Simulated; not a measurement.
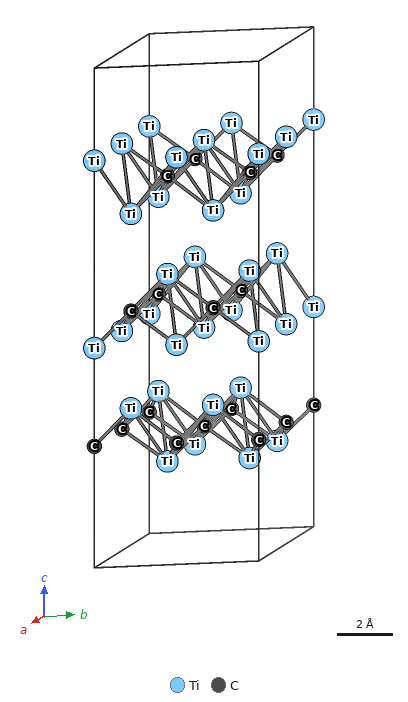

Figure 1. The structure (ball-and-stick view of the 2 × 2 repeat of the cell, with the vacuum cut short, seen slightly off an axis).

**Single-point calculation, with input and output: Ti2C**

Ti2C (slab, 9 atoms in the cell), computed with DFT, LDA, plane waves, PAW, no spin polarisation.

The structure derives from a Materials Project entry. Figures and captions count atoms from 1; the log counts them from 0 in places.

The program's output:
```
Engine: dft, x86_64-unknown-linux-gnu
Pseudopotentials: kind: paw
Pseudopotential: Ti, paw, valence charge 12, recommended cutoff 420 eV (normal), Ti.paw
Pseudopotential: C, paw, valence charge 4, recommended cutoff 420 eV (normal), C.paw
Functional definition: SPW92
  exchange = slater_x
  correlation = pw_c
Crystal: 9 atoms, lattice volume = 221.768 Å³
Basis set: ecut = 420 eV, 4315 PW (Γ)
Bands: 51, of which v1, the nominal top of the filled ones, is band 42 counted from 1 (41 counted from 0)
Symmetry: 6 space group operations
k-points: 19 of 144 (time reversal used)
Non-local potential: Ti, projectors of the file, l = 0: 3, l = 1: 2, l = 2: 3, l = 3: 1
Non-local potential: C, projectors of the file, l = 0: 2, l = 1: 2, l = 2: 1
PAW form: soft (Blöchl's): semilocal exchange-correlation on the pseudo side does not see the compensation charge
PAW frozen core: Ti, regenerated for the run's functional, and the local potential with it (the file was generated under x = pbe(κ = 0.804, μ = 0.2195149727645171), c = pbe(β = 0.06672455060314922))
PAW frozen core: C, regenerated for the run's functional, and the local potential with it (the file was generated under x = pbe(κ = 0.804, μ = 0.2195149727645171), c = pbe(β = 0.06672455060314922))
PAW one-centre angular grid: Ti, 590 points (default); XC on 64 Gauss nodes
PAW one-centre angular grid: C, 110 points (default); XC on 64 Gauss nodes
Initial density: superposition of atomic densities (neutral atoms: chi_scale 0, normalization atom), corrected by the library's trained network
Initial wavefunctions: pseudopotential atomic-orbital guess
Functional: x = slater, c = lda
SCF iter   1: F=—  HF=-15435.054022 eV  |F-HF|=—  |Δ(HF+E_count)|=         —  Δρ=1.12e-2  dr2=2.60e0  ethr=1.77e-3  p=-0.000 e·Å  D=-9.42e-9 V/Å  ΔV_dip=0.00 eV  dr2_dipole=5.74e-6  V_vac-E_F(+/−)=4.41/4.41 eV  ⟨swp⟩=7.1  Hψ=4179  notcnv=0
efield: sawtooth ramp at fractional position 0.9800 (placed from the atoms, in the widest stretch of the axis that holds none; the zero of the levels goes with the place), width 0.0400; the density the first Hamiltonian is built on has a dipole p = -0.000 e·Å; the dipole correction subtracts the counter field D = -9.42e-9 V/Å, which shifts the + side's vacuum level by +0.00 eV against the − side's; the planar-averaged density in the ramp window peaks in size at 4.2e-5 e/Å³
preconditioner: auto → LDOS  [metal: Δε(μ)=0.008 eV  Ē_g=4.821 eV  σ=0.100 eV  W_gap=0.05  n_scr=18 (ndim 8)  ℏωp=15.0 eV  f_vac=0.417  D(μ)=8.81/eV (n_scr^D=88)  β→1.0]
SCF iter   2: F=—  HF=-15435.002722 eV  |F-HF|=—  |Δ(HF+E_count)|=   5.13e-2  Δρ=5.42e-3  dr2=1.96e-1  ethr=1.77e-3  p=0.000 e·Å  D=2.63e-5 V/Å  ΔV_dip=-0.00 eV  dr2_dipole=5.32e-5  V_vac-E_F(+/−)=4.55/4.55 eV  ⟨swp⟩=2.1  Hψ=1264  notcnv=0  defer=36
SCF iter   3: F=—  HF=-15434.997637 eV  |F-HF|=—  |Δ(HF+E_count)|=   5.08e-3  Δρ=1.55e-3  dr2=1.45e-2  ethr=2.33e-4  p=0.000 e·Å  D=1.21e-5 V/Å  ΔV_dip=-0.00 eV  dr2_dipole=6.17e-7  V_vac-E_F(+/−)=4.59/4.59 eV  ⟨swp⟩=2.0  Hψ=1348  notcnv=0  defer=36
SCF iter   4: F=—  HF=-15434.997032 eV  |F-HF|=—  |Δ(HF+E_count)|=   6.04e-4  Δρ=5.67e-4  dr2=9.26e-4  ethr=1.72e-5  p=0.000 e·Å  D=1.07e-5 V/Å  ΔV_dip=-0.00 eV  dr2_dipole=9.16e-8  V_vac-E_F(+/−)=4.61/4.61 eV  ⟨swp⟩=2.0  Hψ=1256  notcnv=0  defer=36
SCF iter   5: F=—  HF=-15434.996976 eV  |F-HF|=—  |Δ(HF+E_count)|=   5.63e-5  Δρ=2.22e-4  dr2=3.40e-4  ethr=1.10e-6  p=0.000 e·Å  D=6.98e-6 V/Å  ΔV_dip=-0.00 eV  dr2_dipole=1.19e-8  V_vac-E_F(+/−)=4.62/4.62 eV  ⟨swp⟩=2.1  Hψ=1284  notcnv=0  defer=36
SCF iter   6: F=—  HF=-15434.997020 eV  |F-HF|=—  |Δ(HF+E_count)|=   4.34e-5  Δρ=9.66e-5  dr2=6.71e-5  ethr=4.05e-7  p=0.000 e·Å  D=3.00e-6 V/Å  ΔV_dip=-0.00 eV  dr2_dipole=8.41e-10  V_vac-E_F(+/−)=4.63/4.63 eV  ⟨swp⟩=2.0  Hψ=1141  notcnv=0  defer=36
SCF iter   7: F=—  HF=-15434.997184 eV  |F-HF|=—  |Δ(HF+E_count)|=   1.65e-4  Δρ=4.14e-5  dr2=5.41e-6  ethr=7.99e-8  p=0.000 e·Å  D=3.09e-7 V/Å  ΔV_dip=-0.00 eV  dr2_dipole=2.34e-10  V_vac-E_F(+/−)=4.63/4.63 eV  ⟨swp⟩=2.0  Hψ=1290  notcnv=0  defer=34
SCF iter   8: F=—  HF=-15434.997185 eV  |F-HF|=—  |Δ(HF+E_count)|=   1.49e-7  Δρ=1.48e-5  dr2=6.14e-7  ethr=6.44e-9  p=-0.000 e·Å  D=-1.99e-7 V/Å  ΔV_dip=0.00 eV  dr2_dipole=3.26e-11  V_vac-E_F(+/−)=4.64/4.64 eV  ⟨swp⟩=2.0  Hψ=1272  notcnv=0  defer=34
SCF iter   9: F=—  HF=-15434.997185 eV  |F-HF|=—  |Δ(HF+E_count)|=   1.19e-7  Δρ=4.82e-6  dr2=1.08e-7  ethr=1.19e-10  p=-0.000 e·Å  D=-1.41e-7 V/Å  ΔV_dip=0.00 eV  dr2_dipole=1.49e-11  V_vac-E_F(+/−)=4.64/4.64 eV  ⟨swp⟩=15.0  Hψ=4235  notcnv=0
SCF iter  10: F=-15434.997185 eV  HF=-15434.997185 eV  |F-HF|=2.74e-9  |Δ(HF+E_count)|=   6.11e-8  Δρ=1.31e-6  dr2=6.79e-9  ethr=1.19e-10  p=-0.000 e·Å  D=-1.11e-8 V/Å  ΔV_dip=0.00 eV  dr2_dipole=2.50e-12  V_vac-E_F(+/−)=4.64/4.64 eV  ⟨swp⟩=4.5  Hψ=2556  notcnv=0
SCF 1 converged in 10 iterations: F = -15434.997185 eV  dr2 = 6.79e-9
  greatest PAW one-centre occupation: 0.999 electrons in one spin orbital (limit 2), on the Ti atom at site 3 (counted from 0), in its partial waves of l = 0
```

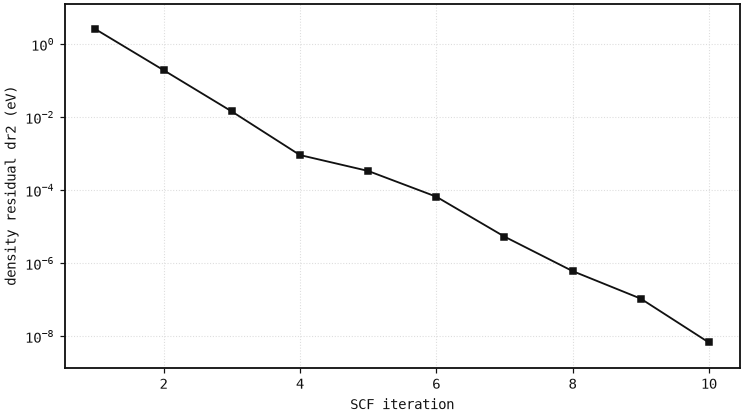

Figure 2. Convergence of the self-consistent field: density residual dr2 against the SCF iteration. The residual falls at every step.

```
SCF converged after 10 iterations
Free energy (F): -15434.997185 eV
Harris-Foulkes:  -15434.997185 eV  (|F-HF|=2.74e-9)
Internal energy: -15434.952975 eV  (E = F + TS)
E sigma→0 (E₀):  -15434.975080 eV
Entropy (-TS):   -0.044209 eV (-4.912 meV/atom)
Fermi energy:    4.935103 eV
Dipole field:    D = 0.000002 V/Å  (p = 0.000002 e·Å, saw-weighted, corrected)
Work function:   Φ+ = 4.6356 eV   Φ− = 4.6356 eV
Levels:          The Fermi level and band energies are counted from a zero that moves with the ramp; work functions are not
--- Per-component energies (eV) ---
  E_band       = -1566.366515
  E_kinetic    = 1901.373597
  E_local      = -83766.177888  (includes V_loc(G=0)·N_el)
  E_nonlocal   = 148.876527
  E_hartree    = 41053.453620
  E_xc         = -725.400013
  E_vxc        = -910.845990  (∫ρ·V_xc dr)
  E_paw        = -6265.133528  (= ΣΔE_a)
  E_vpaw       = -1046.510927  (= ΣTr[D̂ρ^β])
  E_aug_tail   = 0.000700  (compensation charges beyond the density's cutoff)
  E_efield     = 0.000000  (sawtooth field / dipole correction)
  E_vefield    = 0.000000  (∫n·V_field dr)
  E_ewald      = 32215.909810
  E_core_change = 2.144199  (= ΣΔE_core)
  E_smearing   = -0.044209  (= −TS)
  E_closure    = 0.000000  (closes the sum)
  Σ components = -15434.997185   (vs F -15434.997185, Δ=0.00e0)
--- Forces (eV/Å), atoms counted from 1 ---
  atom   1  Ti     0.00000000     0.00000000     0.71408476
  atom   2  C      0.00000000    -0.00000000    -0.01129586
  atom   3  Ti     0.00000000    -0.00000000    -0.39543966
  atom   4  Ti     0.00000000     0.00000000     0.38438285
  atom   5  C      0.00000000    -0.00000000     0.00000881
  atom   6  Ti     0.00000000    -0.00000000    -0.38438384
  atom   7  Ti     0.00000000     0.00000000     0.39543679
  atom   8  C      0.00000000     0.00000000     0.01129385
  atom   9  Ti     0.00000000    -0.00000000    -0.71408548
  max |Σ_I F_I| component: 2.21e-6 eV/Å
--- Band table (eV; the first three rows and the last of 19) ---
  k-point 0: bands = ["-51.2859", "-51.2858", "-51.1639", "-51.1409", "-51.1298", "-51.0774", "-28.1488", "-28.1399", "-27.9764", "-27.7291", "-27.6656", "-27.6415", "-27.6415", "-27.6414", "-27.6414", "-27.5376", "-27.5376", "-27.5320", "-27.5226", "-27.5226", "-27.5115", "-27.5115", "-27.4731", "-27.4731", "-6.1986", "-6.1336", "-6.0060", "-0.5277", "-0.2680", "0.0304", "2.3662", "2.3662", "2.3821", "2.3821", "2.5276", "2.5276", "3.2483", "3.7200", "4.4011", "4.4667", "5.2079", "5.4547", "5.4547", "5.5112", "5.5660", "5.5660", "5.7258", "5.7258", "5.8295", "6.6071", "6.6071"]
  k-point 1: bands = ["-51.2822", "-51.2821", "-51.1598", "-51.1383", "-51.1274", "-51.0756", "-28.1409", "-28.1333", "-27.9715", "-27.7401", "-27.6932", "-27.6591", "-27.6487", "-27.6486", "-27.6426", "-27.5626", "-27.5496", "-27.5455", "-27.5401", "-27.5264", "-27.5159", "-27.5147", "-27.4909", "-27.4747", "-6.1052", "-6.0461", "-5.9246", "-0.3731", "-0.1226", "0.1673", "2.0504", "2.1422", "2.3102", "2.3894", "2.4032", "2.5448", "3.4485", "3.7609", "4.4445", "4.4850", "5.1507", "5.3049", "5.4565", "5.4688", "5.5223", "5.6459", "5.6470", "5.8262", "5.8909", "6.3575", "6.4558"]
  k-point 2: bands = ["-51.2720", "-51.2720", "-51.1485", "-51.1314", "-51.1206", "-51.0711", "-28.1201", "-28.1157", "-27.9585", "-27.7850", "-27.7619", "-27.6992", "-27.6681", "-27.6680", "-27.6581", "-27.6140", "-27.6008", "-27.5893", "-27.5667", "-27.5369", "-27.5367", "-27.5269", "-27.5216", "-27.4807", "-5.8490", "-5.8060", "-5.7003", "0.0503", "0.2719", "0.5396", "1.5032", "1.6492", "1.8380", "2.4367", "2.4439", "2.5731", "3.5907", "3.7780", "4.5066", "4.5277", "4.8585", "5.0069", "5.0393", "5.3094", "5.6541", "5.6984", "5.8575", "5.9730", "6.0934", "6.1056", "6.4507"]
  k-point 18: bands = ["-51.2225", "-51.2225", "-51.0981", "-51.0981", "-51.0674", "-51.0674", "-28.0138", "-28.0138", "-27.9527", "-27.9482", "-27.9442", "-27.9442", "-27.8498", "-27.8498", "-27.8430", "-27.7316", "-27.7316", "-27.7113", "-27.6848", "-27.6848", "-27.6500", "-27.6204", "-27.5809", "-27.5809", "-4.6553", "-4.6553", "-4.5761", "0.9719", "0.9788", "1.0947", "1.0947", "1.1679", "1.1679", "2.1703", "2.1703", "2.1996", "4.0345", "4.0345", "4.4041", "4.5864", "4.5864", "4.8449", "4.9134", "5.5641", "5.7971", "5.7971", "5.9500", "5.9500", "6.9356", "6.9356", "7.4944"]
```

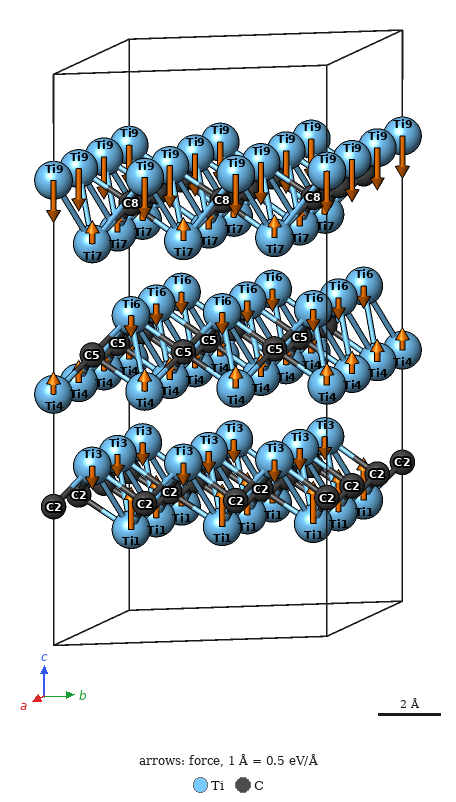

Figure 3. Forces on the atoms as orange arrows (ball-and-stick view of the 3 × 3 repeat of the cell, with the vacuum cut short, seen slightly off an axis; atoms are numbered from 1 in the order of the input); the smallest are left out. The largest act on Ti1, Ti9 (0.71 eV/Å); Ti3, Ti7 (0.40 eV/Å); Ti4, Ti6 (0.38 eV/Å). The geometry is not a stationary point of this energy.

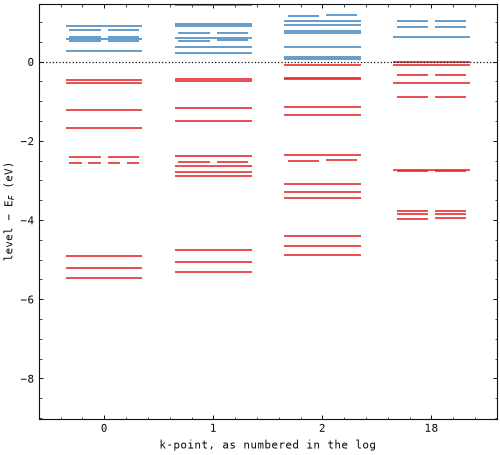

Figure 4. Kohn–Sham levels near the Fermi level (dotted) at the few k-points that the log prints; levels within 0.02 eV of each other stand side by side. The system is metallic on the full mesh.

This output came from the following input.

The input:
```yaml
crystal:
  lattice:
    - [3.083514435, 0.0, 0.0]
    - [-1.5417572175, 2.6704018336, 0.0]
    - [0.0, 0.0, 26.9324291696]
  atoms:
    - { symbol: Ti, position: [0.3333333333, 0.6666666667, 0.2795845686] }
    - { symbol: C, position: [0.0, 0.0, 0.3199456437] }
    - { symbol: Ti, position: [0.6666666667, 0.3333333333, 0.3636781934] }
    - { symbol: Ti, position: [0.0, 0.0, 0.4576796914] }
    - { symbol: C, position: [0.6666666667, 0.3333333333, 0.4999999789] }
    - { symbol: Ti, position: [0.3333333333, 0.6666666667, 0.5423203001] }
    - { symbol: Ti, position: [0.6666666667, 0.3333333333, 0.6363218113] }
    - { symbol: C, position: [0.3333333333, 0.6666666667, 0.680054369] }
    - { symbol: Ti, position: [0.0, 0.0, 0.7204154436] }
kpoints:
  mp_grid: { grid: [12, 12, 1] }
hamiltonian:
  xc: lda
scf:
  occupations: { method: gaussian, width: 0.1 }
output:
  forces: true
  eigenvalues: true
efield:
  axis: 3
  dipole_correction: true
  ramp_width: 0.04
```

Launched with:
```bash
dft run input.yaml --threads 1 --pin off --max-ram 2560MiB --backend cpu --events-out ev --progress --plain --runs-dir out
```

Key numbers:

| quantity | value |
| --- | --- |
| outcome | converged |
| electrons treated | 84 |
| free energy | −15434.9972 eV |
| Fermi energy | 4.935 eV |
| gap on the k-point mesh | none (metallic) |
| largest force (length of the vector) | 0.714 eV/Å |
| hardware | 1 thread of Intel Xeon (Granite Rapids), 32 GiB of memory available, shared host |
| wall time | 11 s |
| peak memory | 0.51 GiB |

Notes:

Settings chosen away from the usual ones: hamiltonian.xc set to lda (from pbe); basis.ecutwfc removed.
